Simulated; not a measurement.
# Refractive index and extinction of PbO

PbO (space group Pbcm, No. 57), a = 5.876 Å, b = 5.476 Å and c = 4.743 Å. The run used PBEsol and spin–orbit coupling, for independent particles, on a mesh of 6 × 6 × 6 k-points with the bands interpolated in between, with Gaussian lines of 0.17 eV full width. The curves follow from the dielectric function for the field along the crystal's 5.88 Å period.

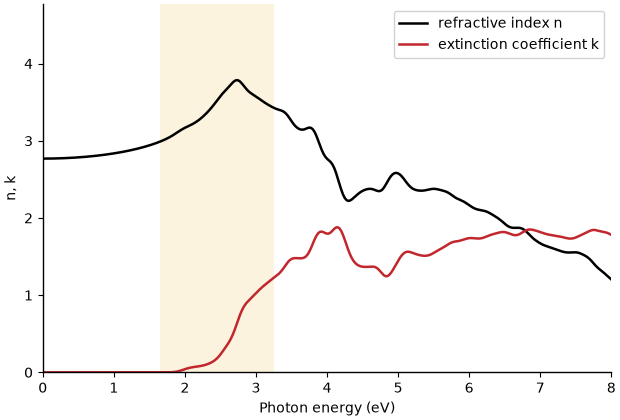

Far below the gap n is 2.77, and at 1 eV it has grown to 2.84. The smallest vertical gap is 1.99 eV. n is largest at 2.7 eV, with 3.79. Visible light is shaded.

Excitons are missing, so measured absorption is stronger near its onset. Local fields are left out too. The gap of PBEsol is as a rule too small: direct transitions that show just above it here may need more energy in the real crystal.

Unless a measurement is named, the values are calculated.

Measured cost: 6.7 min on 8 threads of Intel Xeon at 2.70GHz, shared host (SCF, optical response and bands, PBEsol, spin-orbit, PbO, 8 atoms, k-mesh 4×4×5, cutoff 420 eV, dense mesh 6×6×6).
